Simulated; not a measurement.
**RbVF3: single-point calculation**

RbVF3 (P1, 5 atoms in the cell), computed with DFT PBE+U, scalar-relativistic, plane waves, PAW, Ueff = 3.25 eV on V d, spin-polarised.

The structure derives from an entry of the Crystallography Open Database. Figures and captions count atoms from 1; the log counts them from 0 in places.

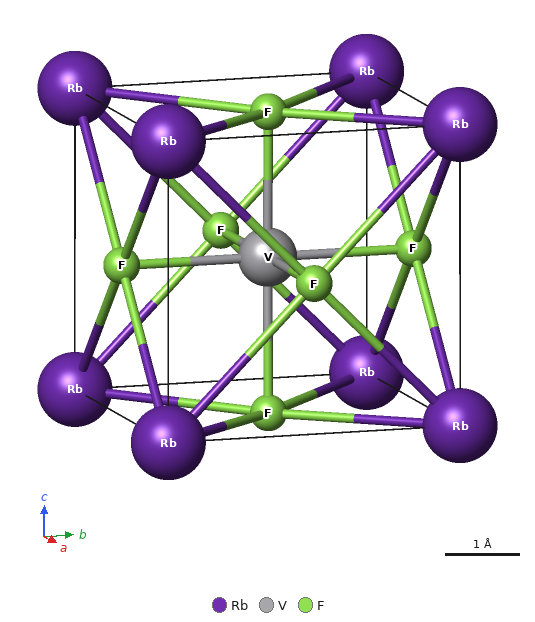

**Figure 1.** The structure (ball-and-stick view of the cell of the calculation, seen slightly off an axis).

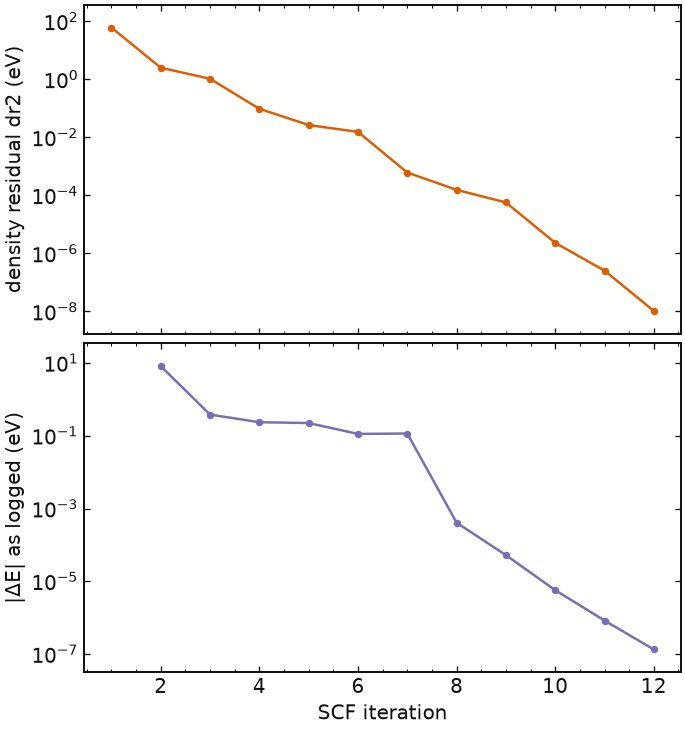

**Figure 2.** Convergence of the self-consistent field: density residual dr2 and size of the energy change against the SCF iteration. The residual falls at every step.

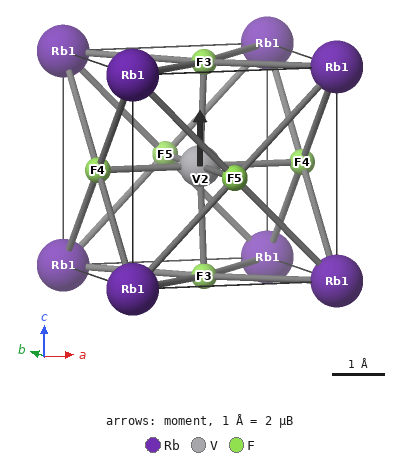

**Figure 3.** Magnetic moments of the sites as black arrows (ball-and-stick view of the cell of the calculation, seen slightly off an axis; atoms are numbered from 1 in the order of the input); small moments hardly show. The run is collinear, so the axis drawn is arbitrary. Site moments: V2 (2.21 μB). They are counted near the atoms and needn't add up to the moment of the cell.

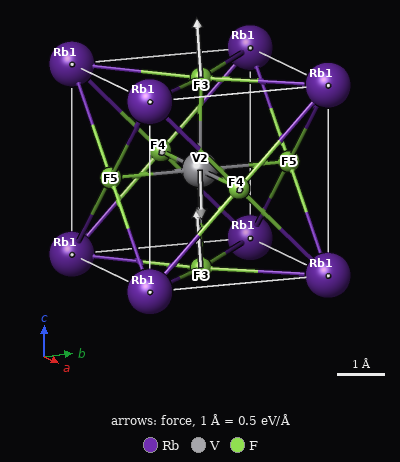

**Figure 4.** Forces on the atoms as white arrows (ball-and-stick view of the cell of the calculation, seen slightly off an axis; atoms are numbered from 1 in the order of the input); the smallest are left out. The largest act on F3 (0.66 eV/Å); V2 (0.55 eV/Å). The geometry is not a stationary point of this energy.

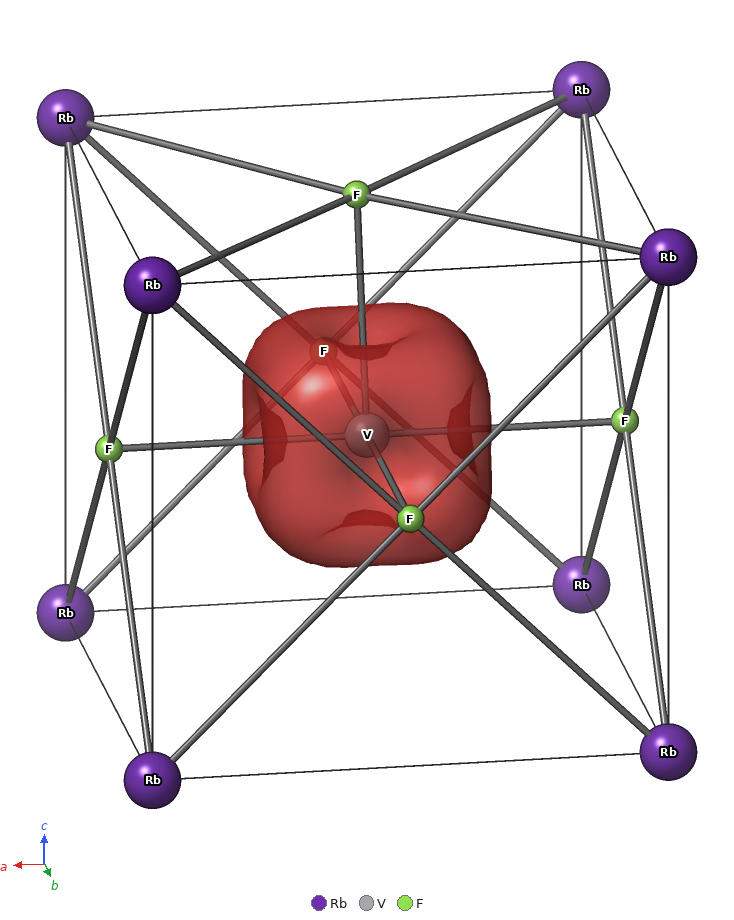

**Figure 5.** Isosurface of the spin density at +0.1 e/Å³ (red), seen at an oblique angle. Sticks mark near contacts. The outline is the cell set on symmetry axes. The cell of the calculation (5 atoms) carries 3.0 μB net. In a PAW calculation such maps are meaningful between the atoms, not at the nuclei.

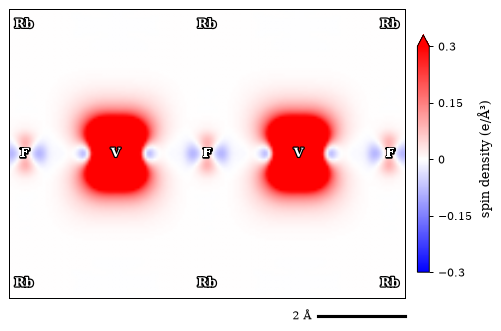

**Figure 6.** Spin density (up minus down) on the (011̄) plane of the conventional cell. The section cuts through Rb, V and F sites. The cell of the calculation (5 atoms) carries 3.0 μB net.

The input and output of the run follow.

**Input**
```yaml
crystal:
  lattice:
    - [4.182, 0.0, 0.0]
    - [0.0, 4.182, 0.0]
    - [0.0, 0.0, 4.182]
  atoms:
    - { symbol: Rb, position: [0.0, 0.0, 0.0] }
    - { symbol: V, position: [0.5, 0.5, 0.5], spin: 2.26 }
    - { symbol: F, position: [0.5191652661, 0.497167499, -0.0140161849], spin: 0.02 }
    - { symbol: F, position: [0.0, 0.5, 0.5], spin: 0.02 }
    - { symbol: F, position: [0.5, 0.0, 0.5], spin: 0.02 }
magnetization:
  spin_polarized: true
basis:
  ecutwfc: 420
  fft_grid_basis: typed
kpoints:
  mp_grid: { grid: [6, 6, 6] }
hamiltonian:
  xc: pbe
  hubbard: { sites: [{ species: V, l: d, u_eff: 3.25 }] }
  pseudopotentials: { kind: paw }
scf:
  occupations: { method: gaussian, width: 0.05 }
output:
  forces: true
  stress: true
  eigenvalues: true
  bader: true
  write_density: true
  volumetric_format: npy
  populations: true
```

Run as:
```bash
dft run input.yaml --threads 2 --pin off --max-ram 4096MiB --backend cpu --events-out ev --progress --plain --runs-dir out
```

**What the program printed**
```
Rb: projections on atomic orbitals take those of the free atom [Ar 3d10] 4s2 4p6 5s1, of charge +0.00 (hamiltonian.pseudopotentials.projection_atoms); the dataset's partial waves leave at most 2.5e-6 of an orbital's norm unspanned inside its sphere
V: projections on atomic orbitals take those of the free atom [Ne] 3s2 3p6 3d3 4s2, of charge +0.00 (hamiltonian.pseudopotentials.projection_atoms); the dataset's partial waves leave at most 5.8e-7 of an orbital's norm unspanned inside its sphere
F: projections on atomic orbitals take those of the free atom [He] 2s2 2p5, of charge +0.00 (hamiltonian.pseudopotentials.projection_atoms); the dataset's partial waves leave at most 1.6e-8 of an orbital's norm unspanned inside its sphere
Engine: dft, aarch64-unknown-linux-gnu
Pseudopotentials: kind: paw
Pseudopotential: Rb, paw, valence charge 9, recommended cutoff 420 eV (normal), Rb.paw
Pseudopotential: V, paw, valence charge 13, recommended cutoff 420 eV (normal), V.paw
Pseudopotential: F, paw, valence charge 7, recommended cutoff 420 eV (normal), F.paw
Functional definition: PBE
  parameter kappa = 0.804
  parameter beta = 0.06672455060314922
  exchange = pbe_x(kappa = kappa, mu = beta*pi^2/3)
  correlation = pbe_c(beta = beta)
Crystal: 5 atoms, lattice volume = 73.140 Å³
Basis set: ecut = 420 eV, 1365 PW (Γ), exchange–correlation on 60×60×60 points (8 copies of the dense FFT grid, shifted against one another)
Bands: 28, of which v1, the nominal top of the filled ones, is band 22 counted from 1 (21 counted from 0)
Symmetry: 1 space group operations
Space group: P1 (ITA 1), of the structure as read, at distance tolerance 4.2e-5 Å
Magnetic group: BNS 1.1 (UNI 1), of the structure as read, at distance tolerance 4.2e-5 Å
k-points: 112 of 216 (time reversal used)
Non-local potential: Rb, projectors of the file, l = 0: 3, l = 1: 2, l = 2: 2
Non-local potential: V, projectors of the file, l = 0: 3, l = 1: 2, l = 2: 3, l = 3: 1
Non-local potential: F, projectors of the file, l = 0: 2, l = 1: 2, l = 2: 1
PAW form: soft (Blöchl's): semilocal exchange-correlation on the pseudo side does not see the compensation charge
PAW one-centre angular grid: Rb, 110 points (default); XC on 64 Gauss nodes
PAW one-centre angular grid: V, 590 points (default); XC on 64 Gauss nodes
PAW one-centre angular grid: F, 110 points (default); XC on 64 Gauss nodes
Initial density: superposition of atomic densities (chi_scale 0.1, normalization cell, long waves kept (reshape's long-wave potential 0.00 eV rms))
Starting moments: Σ|m| = 2.32 μB on 4 of 5 sites
Initial wavefunctions: pseudopotential atomic-orbital guess
Functional: x = pbe(κ = 0.804, μ = 0.2195149727645171), c = pbe(β = 0.06672455060314922)
SCF iter   1: F=—  HF=-8615.813723 eV  |F-HF|=—  |Δ(HF+E_count)|=         —  Δρ=1.82e-1 (↑1.82e-1 ↓1.11e-1)  dr2=6.03e1  dr2_m=1.42e0  M=3.016 μB ∫|m|=3.534 μB  β_m=0.30  ethr=3.10e-3  ⟨swp⟩=6.4  Hψ=26690  notcnv=0
preconditioner: auto → Kerker (q_TF=auto, 2.497 Å⁻¹)  [metal: Δε(μ)=0.019 eV  Ē_g=11.458 eV  σ=0.050 eV  W_gap=0.21  n_scr=18 (ndim 8)  ℏωp=24.9 eV  f_vac=0.000  D(μ)=5.59/eV (n_scr^D=80)]
spin=Collinear: Kerker preconditioning applied to the charge; magnetization (m = ρ↑ − ρ↓) channel mixes plain (no charge-response kernel on spin).
SCF iter   2: F=—  HF=-8607.661776 eV  |F-HF|=—  |Δ(HF+E_count)|=    8.15e0  Δρ=4.67e-2 (↑4.67e-2 ↓1.95e-2)  dr2=2.50e0  dr2_m=3.28e-1  M=3.000 μB ∫|m|=3.145 μB  β_m=0.30  ethr=3.10e-3  ⟨swp⟩=3.7  Hψ=15687  notcnv=0  defer=362
preconditioner: auto → Resta (q_TF=auto, 2.497 Å⁻¹)  ε∞=4.3  [insulator: Δε(μ)=0.127 eV  Ē_g=13.779 eV  σ=0.050 eV  W_gap=0.93  n_scr=18 (ndim 8)  ℏωp=24.9 eV  f_vac=0.000  D(μ)=0.15/eV (n_scr^D=0)  ε∞_Penn≈4.3]
spin=Collinear: Resta preconditioning applied to the charge; magnetization (m = ρ↑ − ρ↓) channel mixes plain (no charge-response kernel on spin).
SCF iter   3: F=—  HF=-8608.041310 eV  |F-HF|=—  |Δ(HF+E_count)|=   3.80e-1  Δρ=3.19e-2 (↑3.19e-2 ↓1.38e-2)  dr2=1.04e0  dr2_m=1.60e-1  M=3.000 μB ∫|m|=3.102 μB  β_m=1.00  ethr=3.10e-3  ⟨swp⟩=2.6  Hψ=8600  notcnv=0  defer=397
SCF iter   4: F=—  HF=-8608.276433 eV  |F-HF|=—  |Δ(HF+E_count)|=   2.35e-1  Δρ=1.06e-2 (↑1.06e-2 ↓5.64e-3)  dr2=9.63e-2  dr2_m=1.20e-2  M=3.000 μB ∫|m|=3.076 μB  β_m=0.30  ethr=2.42e-3  ⟨swp⟩=3.5  Hψ=14443  notcnv=0  defer=408
SCF iter   5: F=—  HF=-8608.499520 eV  |F-HF|=—  |Δ(HF+E_count)|=   2.23e-1  Δρ=5.59e-3 (↑5.59e-3 ↓3.17e-3)  dr2=2.65e-2  dr2_m=4.53e-3  M=3.000 μB ∫|m|=3.071 μB  β_m=0.30  ethr=2.24e-4  ⟨swp⟩=2.5  Hψ=9145  notcnv=0  defer=375
Mixer restart at iter 5: flushing history
spin-set hold released at iteration 5 (site moments contracting): the magnetisation degrees of freedom join the quasi-Newton model from the next iteration; the mixer history was flushed
SCF iter   6: F=—  HF=-8608.611280 eV  |F-HF|=—  |Δ(HF+E_count)|=   1.12e-1  Δρ=4.09e-3 (↑4.09e-3 ↓2.44e-3)  dr2=1.54e-2  dr2_m=2.46e-3  M=3.000 μB ∫|m|=3.065 μB  β_m=0.65  ethr=6.17e-5  ⟨swp⟩=1.9  Hψ=7130  notcnv=0  defer=375
SCF iter   7: F=—  HF=-8608.726131 eV  |F-HF|=—  |Δ(HF+E_count)|=   1.15e-1  Δρ=6.29e-4 (↑6.29e-4 ↓4.62e-4)  dr2=6.11e-4  dr2_m=9.04e-5  M=3.000 μB ∫|m|=3.050 μB  β_m=0.82  ethr=3.58e-5  ⟨swp⟩=2.6  Hψ=11635  notcnv=0  defer=375
SCF iter   8: F=—  HF=-8608.726539 eV  |F-HF|=—  |Δ(HF+E_count)|=   4.08e-4  Δρ=3.14e-4 (↑2.81e-4 ↓3.14e-4)  dr2=1.55e-4  dr2_m=9.72e-6  M=3.000 μB ∫|m|=3.048 μB  β_m=0.87  ethr=1.42e-6  ⟨swp⟩=2.3  Hψ=10266  notcnv=0  defer=375
SCF iter   9: F=—  HF=-8608.726591 eV  |F-HF|=—  |Δ(HF+E_count)|=   5.24e-5  Δρ=2.06e-4 (↑2.06e-4 ↓1.52e-4)  dr2=5.70e-5  dr2_m=8.47e-7  M=3.000 μB ∫|m|=3.048 μB  β_m=0.76  ethr=3.61e-7  ⟨swp⟩=2.0  Hψ=10542  notcnv=0  defer=375
SCF iter  10: F=—  HF=-8608.726585 eV  |F-HF|=—  |Δ(HF+E_count)|=   5.71e-6  Δρ=4.43e-5 (↑4.43e-5 ↓2.40e-5)  dr2=2.31e-6  dr2_m=1.52e-7  M=3.000 μB ∫|m|=3.048 μB  β_m=0.79  ethr=1.32e-7  ⟨swp⟩=2.0  Hψ=9049  notcnv=0  defer=375
SCF iter  11: F=—  HF=-8608.726586 eV  |F-HF|=—  |Δ(HF+E_count)|=   8.37e-7  Δρ=1.28e-5 (↑1.12e-5 ↓1.28e-5)  dr2=2.55e-7  dr2_m=4.46e-9  M=3.000 μB ∫|m|=3.048 μB  β_m=0.81  ethr=5.36e-9  ⟨swp⟩=2.0  Hψ=10184  notcnv=0  defer=375
SCF iter  12: F=-8608.726586 eV  HF=-8608.726586 eV  |F-HF|=6.26e-9  |Δ(HF+E_count)|=   1.34e-7  Δρ=3.00e-6 (↑3.00e-6 ↓2.77e-6)  dr2=1.04e-8  dr2_m=1.74e-9  M=3.000 μB ∫|m|=3.048 μB  ethr=2.33e-10  ⟨swp⟩=11.2  Hψ=27958  notcnv=0
SCF 1 converged in 12 iterations: F = -8608.726586 eV  dr2 = 1.04e-8
  greatest PAW one-centre occupation: 1.001 electrons in one spin orbital (limit 2), on the V atom at site 1 (counted from 0), in its partial waves of l = 1
SCF converged after 12 iterations
Magnetization: 3.0000 μB (23.0000 up, 20.0000 down)
Absolute magnetization: 3.0497 μB (∫|ρ↑−ρ↓|, with the PAW one-centre terms)
Spin contamination: 0.0035 ħ² per cell (⟨S²⟩ above its minimum at these occupations)
Per-site moments (μB) at R_I (Å): [(0.003698075692012588, 1.193390398208379), (2.2143026530397867, 0.8390244123044754), (0.020370336298253165, 0.8390244123044754), (0.021380719752861568, 0.8625375000000001), (0.021404124862938943, 0.8625375000000001)]
Free energy (F): -8608.726586 eV
Harris-Foulkes:  -8608.726586 eV  (|F-HF|=6.26e-9)
Internal energy: -8608.726586 eV  (E = F + TS)
E sigma→0 (E₀):  -8608.726586 eV
Fermi energy:    9.209339 eV
--- Per-component energies (eV) ---
  E_band       = -365.154400
  E_kinetic    = 1150.194340
  E_local      = -3686.622150  (includes V_loc(G=0)·N_el)
  E_nonlocal   = 356.346323
  E_hartree    = 1433.991129
  E_xc         = -500.337791
  E_vxc        = -608.803949  (∫ρ·V_xc dr)
  E_hubbard    = 0.759971  (on-site DFT+U / exact-exchange correction)
  E_vhub       = -4.157030  (the Hubbard potential's part of the band-sum identity)
  E_paw        = -4337.712740  (= ΣΔE_a)
  E_vpaw       = -440.102371  (= ΣTr[D̂ρ^β])
  E_aug_tail   = 0.006333  (compensation charges beyond the density's cutoff)
  E_ewald      = -3025.352001
  E_smearing   = -0.000000  (= −TS)
  E_closure    = -0.000000  (closes the sum)
  Σ components = -8608.726586   (vs F -8608.726586, Δ=0.00e0)
--- Forces (eV/Å), atoms counted from 1 ---
  atom   1  Rb     0.04583630    -0.00713912    -0.01069871
  atom   2  V      0.07961500    -0.01176215    -0.54118523
  atom   3  F     -0.17542566     0.02618352     0.63966165
  atom   4  F      0.06034187     0.00157229    -0.04486075
  atom   5  F     -0.01036824    -0.00885425    -0.04314346
  max |Σ_I F_I| component: 2.27e-4 eV/Å
--- Stress (GPa, compression-positive) ---
        4.624894      -0.008074       0.058556
       -0.008072       4.638035      -0.008779
        0.058475      -0.008767       4.969191
  P = ⅓ Tr σ = 4.7440 GPa (47.440 kbar)
--- Band table (eV; the first three rows and the last of 224) ---
  k-point 0 ↑: bands = ["-56.1214", "-30.0474", "-30.0430", "-30.0423", "-18.6093", "-16.1192", "-15.7755", "-15.7697", "-2.7175", "-2.7162", "-2.7156", "1.8362", "1.8463", "1.8496", "3.0014", "3.0084", "3.0179", "3.3099", "3.3119", "3.3125", "6.4555", "6.4666", "6.4863", "10.6089", "11.1976", "11.2037", "13.4268", "13.4338"]
  k-point 1 ↑: bands = ["-56.1213", "-30.0530", "-30.0428", "-30.0425", "-18.5928", "-16.1057", "-15.7773", "-15.7693", "-2.7181", "-2.6954", "-2.6938", "1.6882", "1.8425", "1.8454", "2.8706", "2.8863", "2.9764", "3.0543", "3.2383", "3.2406", "6.4663", "6.6916", "6.6994", "11.0346", "11.2080", "11.5179", "13.6481", "13.7759"]
  k-point 2 ↑: bands = ["-56.1211", "-30.0647", "-30.0426", "-30.0423", "-18.5591", "-16.0887", "-15.7733", "-15.7678", "-2.7214", "-2.6497", "-2.6480", "1.3964", "1.8325", "1.8382", "2.6120", "2.6378", "2.6516", "2.8832", "3.1264", "3.1267", "6.4907", "7.0989", "7.1034", "11.2248", "11.6135", "12.4911", "14.1138", "14.4474"]
  k-point 111 ↓: bands = ["-53.4584", "-27.4593", "-27.4522", "-27.4497", "-18.4835", "-15.7307", "-15.7239", "-15.7197", "-3.0278", "-3.0254", "-3.0251", "0.6232", "1.8048", "1.8133", "2.4997", "2.5014", "2.5064", "3.5907", "3.5976", "3.5979", "13.5586", "13.6007", "13.6073", "13.8683", "13.8932", "13.8948", "14.3910", "14.4255"]
Occupation matrices written to [file]
--- Löwdin populations: 5 sites ---
  site symbol       q [e]    m [muB]
     0     Rb      8.1474     0.0047
     1      V     11.7967     2.9328
     2      F      7.6368     0.0160
     3      F      7.6380     0.0157
     4      F      7.6380     0.0157
  spilling = 0.003329 (of n_electrons = 43.000000)
--- Bader charges: 5 sites ---
  site symbol  charge [e]  shift [e]    m [muB]
     0     Rb      0.8815     0.0000     0.0125
     1      V      1.6070     0.0023     2.7440
     2      F     -0.8289     0.0007     0.0812
     3      F     -0.8298     0.0008     0.0811
     4      F     -0.8299     0.0008     0.0811
  estimated error of the sums over rays = 3.7e-4 e
```

**Results in brief**

```csv
quantity,value
outcome,converged
space group (tolerance 0.01 Å),P1 (1)
electrons treated,43
free energy,−8608.7266 eV
Fermi energy,9.209 eV
gap on the k-point mesh,2.80 eV
net moment of the cell,3.00 μB
integrated absolute moment,3.05 μB
pressure,4.74 GPa
largest force (length of the vector),0.664 eV/Å
hardware,"2 threads of Arm Neoverse N1, 98 GiB of memory available, shared host"
wall time,97 s (CPU time 3.1 min)
peak memory,0.73 GiB
```
